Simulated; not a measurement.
# Geometry relaxation, with input and output: C6Si4

C6Si4, computed with RKS PBE-D4/def2-SVP.

The geometry: GFN2-xTB start. Figures and captions count atoms from 1; the log counts them from 0 in places.

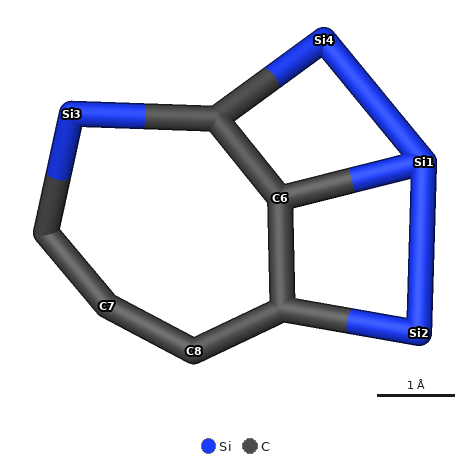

**Figure 1.** The input geometry (stick view, seen on its broad side; atoms are numbered from 1 in the order of the input). Bond lengths as drawn: C–C 1.27 to 1.45 Å, C–Si 1.86 to 1.97 Å and Si–Si 2.28 to 2.32 Å.

Summary

```tsv
quantity	value
outcome	converged
total energy	−37685.9398 eV
mean-field energy	−37685.1949 eV
dispersion energy	−0.7449 eV
HOMO	−5.13 eV
LUMO	−4.02 eV
largest force (length of the vector) at the end	0.010 eV/Å
dipole moment	1.20 D
hardware	4 threads of Arm Neoverse V2, 23 GiB of memory available, shared host
wall time	24 s (CPU time 89 s)
peak memory	0.24 GiB
```

Input
```yaml
crystal:
  periodic: [false, false, false]
  atoms:
    - {symbol: Si, position_ang: [-0.342850, 2.539470, -0.067860]}
    - {symbol: Si, position_ang: [1.919310, 2.213270, 0.321380]}
    - {symbol: Si, position_ang: [-1.576210, -1.873100, 0.748110]}
    - {symbol: Si, position_ang: [-2.206750, 1.374730, -0.690370]}
    - {symbol: C, position_ang: [-1.278530, -0.056260, 0.289200]}
    - {symbol: C, position_ang: [-0.135520, 0.615760, 0.110880]}
    - {symbol: C, position_ang: [0.871620, -1.879950, -0.267570]}
    - {symbol: C, position_ang: [1.649010, -0.823470, -0.193950]}
    - {symbol: C, position_ang: [1.306700, 0.444100, 0.067830]}
    - {symbol: C, position_ang: [-0.206760, -2.554540, -0.317650]}
basis:
  gaussian: {orbitals: def2-SVP}
hamiltonian: {xc: pbe, dispersion: d4}
scf: {lower_state_search: "off"}
output: {orbitals: {seedname: orbitals}}
relax: {f_tol: 0.02, max_steps: 100}
```

Command:
```bash
dft run in.yaml --threads 4 --pin off --events-out ev --progress --plain --max-ram 4787MiB
```

The program's output
```
Functional definition: PBE
  name "PBE"
  cite "Perdew, Burke & Ernzerhof, Phys. Rev. Lett. 77, 3865 (1996) doi:10.1103/PhysRevLett.77.3865"
  parent pbe
  parameter kappa = 0.804
  parameter beta = 0.06672455060314922
  exchange = pbe_x(kappa = kappa, mu = beta*pi^2/3)
  correlation = pbe_c(beta = beta)
these checks for a lower state are left out or cut short: stability, starts, cluster_reference, orbital_swaps, neighbouring_geometries, increment
1732 factors; their error is unknown
mean field evaluation 1: about -37627.3825 eV, gradient 1.2e2 eV
mean field evaluation 2: about -36317.5056 eV, gradient 5.0e2 eV
mean field evaluation 4: about -37673.2103 eV, gradient 5.4e1 eV
mean field evaluation 8: about -37684.1305 eV, gradient 1.2e1 eV
mean field evaluation 16: about -37684.5911 eV, gradient 3.7e-2 eV
mean field evaluation 32: about -37684.4358 eV, gradient 4.0e-5 eV
mean field -37684.43575109 eV, -1384.8774704246 hartree, gradient 7.0e-6 eV, S^2 0.000000; 0 other end points of the search recorded, 0 dependent functions left out
the calculation of the forces begins
reference -37684.43578882 eV, -1384.8774718113 hartree; 46, 46 occupied and 110, 110 virtual orbitals, 1732 factors
relax step   1: F+E_penalty+E_count = -37685.15422280 eV  Δ(F+E_penalty+E_count) = +0.000e0 eV  max|allowed force component| = 1.349e0 eV/Å  Δτ_max = 0.0000 Å  (31 SCF iters, accepted)
these checks for a lower state are left out or cut short: stability, starts, cluster_reference, orbital_swaps, neighbouring_geometries, increment
1732 factors; their error is unknown
mean field -37684.82945334 eV, -1384.8919387155 hartree, gradient 1.9e-6 eV, S^2 0.000000; 0 other end points of the search recorded, 0 dependent functions left out
[... from here on the field's lines of each further geometry are left out, up to the last ...]
relax step   2: F+E_penalty+E_count = -37685.53980261 eV  Δ(F+E_penalty+E_count) = -3.856e-1 eV  max|allowed force component| = 7.924e-1 eV/Å  Δτ_max = 0.1021 Å  (33 SCF iters, accepted)
relax step   3: F+E_penalty+E_count = -37685.71333743 eV  Δ(F+E_penalty+E_count) = -1.735e-1 eV  max|allowed force component| = 6.258e-1 eV/Å  Δτ_max = 0.1949 Å  (31 SCF iters, accepted)
relax step   4: F+E_penalty+E_count = -37685.78750343 eV  Δ(F+E_penalty+E_count) = -7.417e-2 eV  max|allowed force component| = 5.108e-1 eV/Å  Δτ_max = 0.1234 Å  (29 SCF iters, accepted)
relax step   5: F+E_penalty+E_count = -37685.86801727 eV  Δ(F+E_penalty+E_count) = -8.051e-2 eV  max|allowed force component| = 3.962e-1 eV/Å  Δτ_max = 0.1944 Å  (31 SCF iters, accepted)
relax step   6: F+E_penalty+E_count = -37685.91100503 eV  Δ(F+E_penalty+E_count) = -4.299e-2 eV  max|allowed force component| = 3.336e-1 eV/Å  Δτ_max = 0.1945 Å  (31 SCF iters, accepted)
relax step   7: F+E_penalty+E_count = -37685.92995166 eV  Δ(F+E_penalty+E_count) = -1.895e-2 eV  max|allowed force component| = 1.866e-1 eV/Å  Δτ_max = 0.0310 Å  (25 SCF iters, accepted)
relax step   8: F+E_penalty+E_count = -37685.93664751 eV  Δ(F+E_penalty+E_count) = -6.696e-3 eV  max|allowed force component| = 8.581e-2 eV/Å  Δτ_max = 0.0455 Å  (26 SCF iters, accepted)
relax step   9: F+E_penalty+E_count = -37685.93797192 eV  Δ(F+E_penalty+E_count) = -1.324e-3 eV  max|allowed force component| = 8.620e-2 eV/Å  Δτ_max = 0.0302 Å  (26 SCF iters, accepted)
relax step  10: F+E_penalty+E_count = -37685.93876532 eV  Δ(F+E_penalty+E_count) = -7.934e-4 eV  max|allowed force component| = 4.834e-2 eV/Å  Δτ_max = 0.0067 Å  (27 SCF iters, accepted)
relax step  11: F+E_penalty+E_count = -37685.93612208 eV  Δ(F+E_penalty+E_count) = +2.643e-3 eV  max|allowed force component| = 2.448e-1 eV/Å  Δτ_max = 0.0146 Å  (25 SCF iters, rejected (line search))
relax step  12: F+E_penalty+E_count = -37685.93939618 eV  Δ(F+E_penalty+E_count) = -6.309e-4 eV  max|allowed force component| = 3.748e-2 eV/Å  Δτ_max = 0.0071 Å  (26 SCF iters, accepted)
relax step  13: F+E_penalty+E_count = -37685.93864697 eV  Δ(F+E_penalty+E_count) = +7.492e-4 eV  max|allowed force component| = 1.127e-1 eV/Å  Δτ_max = 0.0228 Å  (26 SCF iters, rejected (line search))
relax step  14: F+E_penalty+E_count = -37685.93967746 eV  Δ(F+E_penalty+E_count) = -2.813e-4 eV  max|allowed force component| = 4.374e-2 eV/Å  Δτ_max = 0.0111 Å  (26 SCF iters, accepted)
the calculation of the forces begins
reference -37685.19489516 eV, -1384.9053684545 hartree; 46, 46 occupied and 110, 110 virtual orbitals, 1732 factors
relax step  15: F+E_penalty+E_count = -37685.93970996 eV  Δ(F+E_penalty+E_count) = -3.250e-5 eV  max|allowed force component| = 4.427e-2 eV/Å  Δτ_max = 0.0052 Å  (27 SCF iters, accepted)
these checks for a lower state are left out or cut short: stability, starts, cluster_reference, orbital_swaps, neighbouring_geometries, increment
1732 factors; their error is unknown
mean field -37685.19484494 eV, -1384.9053666090 hartree, gradient 2.8e-6 eV, S^2 0.000000; 0 other end points of the search recorded, 0 dependent functions left out
the calculation of the forces begins
reference -37685.19488271 eV, -1384.9053679971 hartree; 46, 46 occupied and 110, 110 virtual orbitals, 1732 factors
relax step  16: F+E_penalty+E_count = -37685.93974333 eV  Δ(F+E_penalty+E_count) = -3.337e-5 eV  max|allowed force component| = 9.287e-3 eV/Å  Δτ_max = 0.0019 Å  (17 SCF iters, accepted)
```

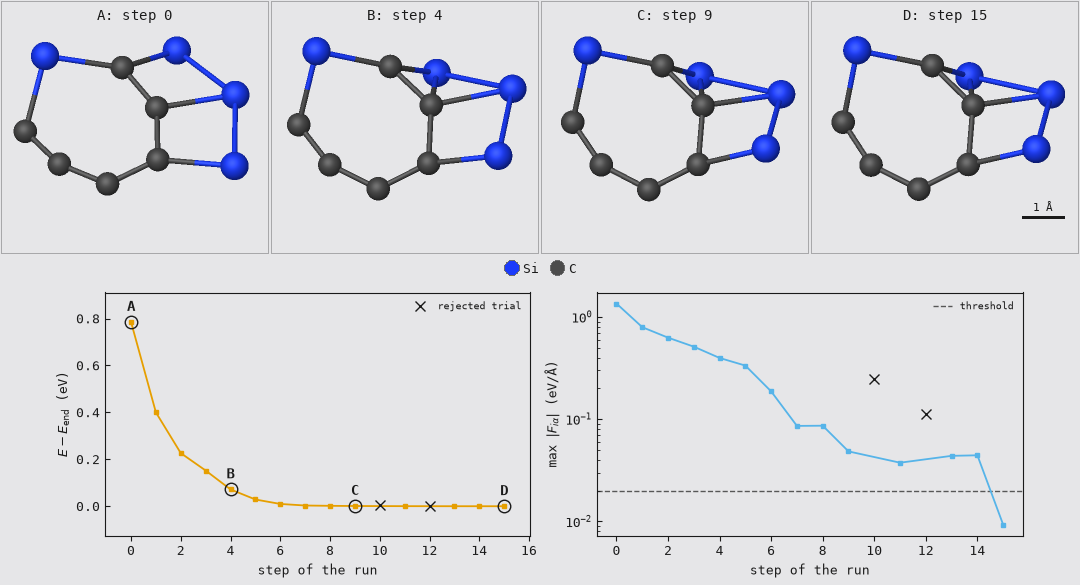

**Figure 2.** Frames of the relaxation (ball-and-stick view, seen at a tilt) above the curves, on which the letters mark them (the first geometry is step 0 here and step 1 in the log).

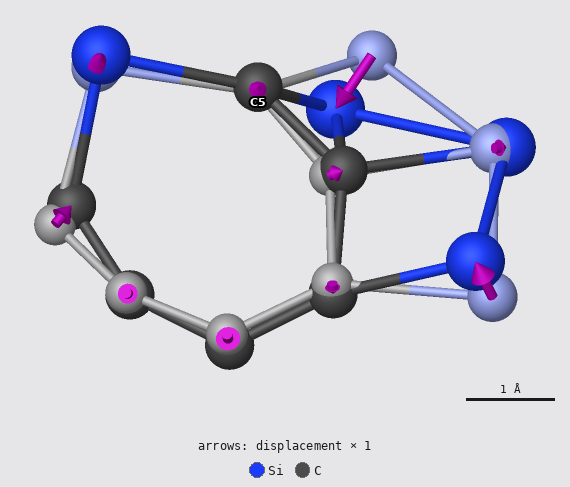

**Figure 3.** Start (faint) and end (solid) with the displacements as pink arrows, at true length (ball-and-stick view, seen at a tilt). The two geometries are laid on each other by the best rigid fit. The atom that moves furthest after the best rigid fit is Si4 (0.74 Å). Largest moves by element: Si 0.74 Å, C 0.39 Å. Among the contacts that change: Si4–C6 2.347 → 2.107 Å, Si1–Si4 2.284 → 2.440 Å, Si1–Si2 2.318 → 2.415 Å, C6–C9 1.453 → 1.529 Å. Among the angles that change: Si2–Si1–Si4 140.4° → 116.9°, Si2–C9–C6 102.0° → 85.4°, Si2–C9–C8 146.1° → 159.0°. Over 15 geometry steps the energy falls by 0.786 eV. The largest force component goes from 1.3 to 0.0093 eV/Å. The line search rejected the trial steps at points 10, 12 (counted from 0) and went back. (Atoms are counted from 1 in the order of the input.)

```
Total energy: -37685.93978110 eV, -1384.9327425081 hartree
Atom 0 at    -0.403781     2.685101    -0.141767 Å, force     0.001011     0.001611    -0.000711 eV/Å
Atom 1 at     1.725810     2.049203     0.801835 Å, force    -0.000823     0.001102     0.000249 eV/Å
Atom 2 at    -1.452697    -1.837832     1.156721 Å, force    -0.000074    -0.001052     0.000391 eV/Å
Atom 3 at    -1.791642     0.892302    -1.043396 Å, force    -0.000769     0.000375    -0.001407 eV/Å
Atom 4 at    -1.207584    -0.066756     0.488181 Å, force    -0.003256    -0.003289     0.002299 eV/Å
Atom 5 at    -0.111526     0.765072     0.221103 Å, force     0.004880     0.003222     0.000031 eV/Å
Atom 6 at     0.755932    -1.822277    -0.511685 Å, force     0.002588     0.005786    -0.000554 eV/Å
Atom 7 at     1.552329    -0.778831    -0.587051 Å, force    -0.001021    -0.009287    -0.002368 eV/Å
Atom 8 at     1.353365     0.447151    -0.081147 Å, force    -0.002756     0.002103     0.002204 eV/Å
Atom 9 at    -0.420186    -2.333123    -0.302796 Å, force     0.000221    -0.000570    -0.000133 eV/Å
Dipole moment:    -0.073199     0.236276     0.031938 e Å
Checks for a lower state left out: stability, starts, cluster_reference, orbital_swaps, neighbouring_geometries, increment
```

Trajectory as extended XYZ (Å, eV, eV/Å), 10 of the 16 frames kept, from step=1 to step=16
```
10
Properties=species:S:1:pos:R:3:forces:R:3 step=1 energy=-37685.15422
Si   -0.3428    2.5395   -0.0679   -0.2133   1.3054   0.3275
Si    1.9193    2.2133    0.3214    1.1464   0.2742   0.3778
Si   -1.5762   -1.8731    0.7481   -0.4800  -0.4493   0.5039
Si   -2.2067    1.3747   -0.6904   -0.0129  -0.6945  -0.2911
C    -1.2785   -0.0563    0.2892   -0.9494  -1.3300   0.1838
C    -0.1355    0.6158    0.1109   -0.9551   1.3486  -0.5524
C     0.8716   -1.8800   -0.2676    0.9834  -0.1882   0.3498
C     1.6490   -0.8235   -0.1940    0.4326  -0.7322  -0.3671
C     1.3067    0.4441    0.0678    1.2171   0.8545  -0.2321
C    -0.2068   -2.5545   -0.3176   -1.1687  -0.3885  -0.3002
10
Properties=species:S:1:pos:R:3:forces:R:3 step=3 energy=-37685.71334
Si   -0.3976    2.6740    0.1353   -0.1844  -0.1206  -0.1466
Si    1.9818    2.2084    0.4556   -0.2573  -0.3120  -0.0356
Si   -1.5896   -1.9067    0.9295    0.1729   0.1426  -0.0748
Si   -2.0480    1.2388   -0.8937    0.5392  -0.0838   0.2712
C    -1.2726   -0.1337    0.2593   -0.1305   0.0480  -0.1259
C    -0.1784    0.6827    0.0521   -0.1470   0.2330   0.1746
C     0.8448   -1.8887   -0.2738    0.1237   0.0541   0.0623
C     1.6201   -0.8159   -0.3510   -0.4851   0.2319   0.0156
C     1.3146    0.4939   -0.0769    0.1103  -0.6258  -0.1476
C    -0.2753   -2.5528   -0.2363    0.2581   0.4326   0.0068
10
Properties=species:S:1:pos:R:3:forces:R:3 step=4 energy=-37685.78750
Si   -0.4205    2.7039    0.1173    0.0024  -0.2351  -0.1121
Si    1.9439    2.1570    0.5341   -0.3652  -0.1945  -0.0610
Si   -1.5526   -1.8881    0.9988    0.1412   0.0624  -0.0953
Si   -1.9565    1.1813   -0.9533    0.1915  -0.0213   0.1278
C    -1.2738   -0.1330    0.2897   -0.0510   0.0910  -0.0307
C    -0.1855    0.6992    0.0858    0.1838   0.2593   0.1048
C     0.8343   -1.8776   -0.3101    0.0496  -0.0967  -0.0383
C     1.6013   -0.8092   -0.4201   -0.3101   0.3343   0.0167
C     1.3039    0.4864   -0.1093    0.0413  -0.5108   0.0207
C    -0.2944   -2.5198   -0.2330    0.1163   0.3117   0.0674
10
Properties=species:S:1:pos:R:3:forces:R:3 step=6 energy=-37685.91101
Si   -0.4280    2.7070   -0.0978    0.2307  -0.1576   0.1371
Si    1.7466    2.0083    0.8342   -0.3336  -0.0656  -0.2655
Si   -1.4054   -1.8134    1.1891   -0.0036  -0.1222  -0.1021
Si   -1.7848    0.9521   -1.0779   -0.0933  -0.1572   0.1173
C    -1.2331   -0.0744    0.4433   -0.1367   0.1473  -0.1451
C    -0.1400    0.7609    0.1968    0.2874   0.1423  -0.0756
C     0.7706   -1.8330   -0.4813   -0.3028  -0.0966  -0.0607
C     1.5562   -0.7859   -0.6080   -0.0716   0.2265   0.0819
C     1.3167    0.4498   -0.1227    0.2346  -0.0457   0.1998
C    -0.3989   -2.3714   -0.2757    0.1889   0.1287   0.1130
10
Properties=species:S:1:pos:R:3:forces:R:3 step=8 energy=-37685.93665
Si   -0.4012    2.6860   -0.1365    0.0245   0.0077   0.0450
Si    1.7249    2.0301    0.8239   -0.0325   0.0017  -0.0395
Si   -1.4339   -1.8276    1.1635   -0.0452   0.0295   0.0364
Si   -1.8179    0.9180   -1.0440    0.0412  -0.0135  -0.0274
C    -1.2179   -0.0634    0.4599    0.0369  -0.0079   0.0742
C    -0.1115    0.7631    0.2056   -0.0858   0.0053  -0.0511
C     0.7569   -1.8185   -0.4965    0.0773  -0.0182  -0.0443
C     1.5602   -0.7811   -0.5997   -0.0434   0.0262   0.0252
C     1.3477    0.4454   -0.0906    0.0334  -0.0314   0.0114
C    -0.4073   -2.3521   -0.2857   -0.0064   0.0004  -0.0301
10
Properties=species:S:1:pos:R:3:forces:R:3 step=9 energy=-37685.93797
Si   -0.4036    2.6850   -0.1288   -0.0242  -0.0002  -0.0412
Si    1.7194    2.0351    0.8206    0.0098  -0.0409  -0.0135
Si   -1.4371   -1.8253    1.1690   -0.0061  -0.0088  -0.0116
Si   -1.7976    0.8989   -1.0555    0.0250   0.0334   0.0304
C    -1.2158   -0.0605    0.4734    0.0521  -0.0131  -0.0039
C    -0.1100    0.7640    0.2091   -0.0862  -0.0120   0.0152
C     0.7523   -1.8162   -0.5050    0.0465  -0.0393  -0.0373
C     1.5568   -0.7797   -0.6046   -0.0259   0.0251   0.0381
C     1.3492    0.4434   -0.0884    0.0422   0.0373   0.0014
C    -0.4137   -2.3447   -0.2899   -0.0332   0.0186   0.0225
10
Properties=species:S:1:pos:R:3:forces:R:3 step=11 energy=-37685.93612 accepted=F
Si   -0.4009    2.6838   -0.1405   -0.0076   0.0351  -0.0041
Si    1.7237    2.0359    0.8170   -0.0255   0.0098  -0.0322
Si   -1.4542   -1.8323    1.1626    0.0406  -0.0054  -0.0461
Si   -1.8041    0.8952   -1.0462    0.0412   0.0159  -0.0001
C    -1.2144   -0.0631    0.4820    0.0371  -0.0290   0.0098
C    -0.1190    0.7694    0.2161    0.2448  -0.0929  -0.0356
C     0.7612   -1.8223   -0.5136   -0.0532  -0.0146   0.0392
C     1.5575   -0.7793   -0.5977   -0.0187   0.0984   0.0204
C     1.3618    0.4469   -0.0897   -0.2361  -0.0239   0.0418
C    -0.4114   -2.3342   -0.2900   -0.0226   0.0066   0.0069
10
Properties=species:S:1:pos:R:3:forces:R:3 step=13 energy=-37685.93865 accepted=F
Si   -0.4081    2.6841   -0.1318    0.0229  -0.0123  -0.0151
Si    1.7351    2.0511    0.7973   -0.0434  -0.0179  -0.0163
Si   -1.4460   -1.8351    1.1547   -0.0271  -0.0064   0.0195
Si   -1.8016    0.8971   -1.0435    0.0123   0.0298  -0.0034
C    -1.2111   -0.0652    0.4812    0.0150  -0.0357   0.0051
C    -0.1119    0.7617    0.2125   -0.0310   0.0494   0.0258
C     0.7574   -1.8251   -0.5029    0.1127   0.0737  -0.0376
C     1.5568   -0.7830   -0.5791   -0.0443  -0.0101  -0.0086
C     1.3505    0.4468   -0.0811    0.0511  -0.0097   0.0071
C    -0.4210   -2.3325   -0.3073   -0.0682  -0.0608   0.0235
10
Properties=species:S:1:pos:R:3:forces:R:3 step=14 energy=-37685.93968
Si   -0.4039    2.6864   -0.1395    0.0032  -0.0052   0.0003
Si    1.7259    2.0465    0.8042   -0.0075   0.0007  -0.0046
Si   -1.4509   -1.8366    1.1581   -0.0004  -0.0010  -0.0003
Si   -1.7936    0.8957   -1.0445    0.0028  -0.0019   0.0039
C    -1.2094   -0.0666    0.4852    0.0118   0.0114  -0.0056
C    -0.1125    0.7653    0.2186    0.0051  -0.0095   0.0025
C     0.7566   -1.8220   -0.5097   -0.0356  -0.0162   0.0021
C     1.5536   -0.7791   -0.5891   -0.0128  -0.0107   0.0032
C     1.3526    0.4469   -0.0831   -0.0103   0.0082   0.0063
C    -0.4185   -2.3366   -0.3001    0.0437   0.0242  -0.0077
10
Properties=species:S:1:pos:R:3:forces:R:3 step=16 energy=-37685.93974
Si   -0.4038    2.6851   -0.1418    0.0010   0.0016  -0.0007
Si    1.7258    2.0492    0.8018   -0.0008   0.0011   0.0002
Si   -1.4527   -1.8378    1.1567   -0.0001  -0.0011   0.0004
Si   -1.7916    0.8923   -1.0434   -0.0008   0.0004  -0.0014
C    -1.2076   -0.0668    0.4882   -0.0033  -0.0033   0.0023
C    -0.1115    0.7651    0.2211    0.0049   0.0032   0.0000
C     0.7559   -1.8223   -0.5117    0.0026   0.0058  -0.0006
C     1.5523   -0.7788   -0.5871   -0.0010  -0.0093  -0.0024
C     1.3534    0.4472   -0.0811   -0.0028   0.0021   0.0022
C    -0.4202   -2.3331   -0.3028    0.0002  -0.0006  -0.0001
```

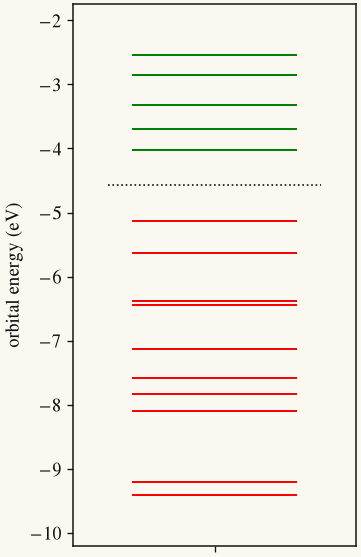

**Figure 4.** Orbital energies near the frontier; the dotted line parts filled from empty levels, and levels within 0.02 eV of each other stand side by side. Highest filled −5.13 eV, lowest empty −4.02 eV, 1.11 eV apart.

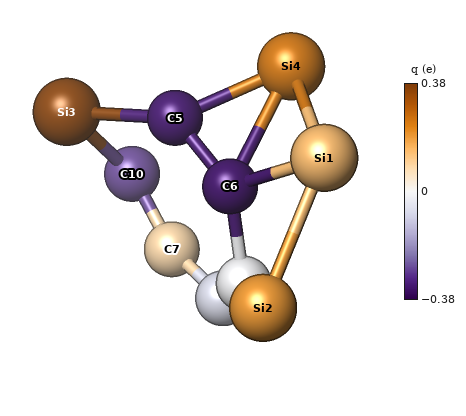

**Figure 5.** Mulliken charges, as the colour of each atom (ball-and-stick view, seen at a tilt; atoms are numbered from 1 in the order of the input; Mulliken charges depend strongly on the basis). By element: Si +0.13 to +0.37 and C −0.34 to +0.09 e.
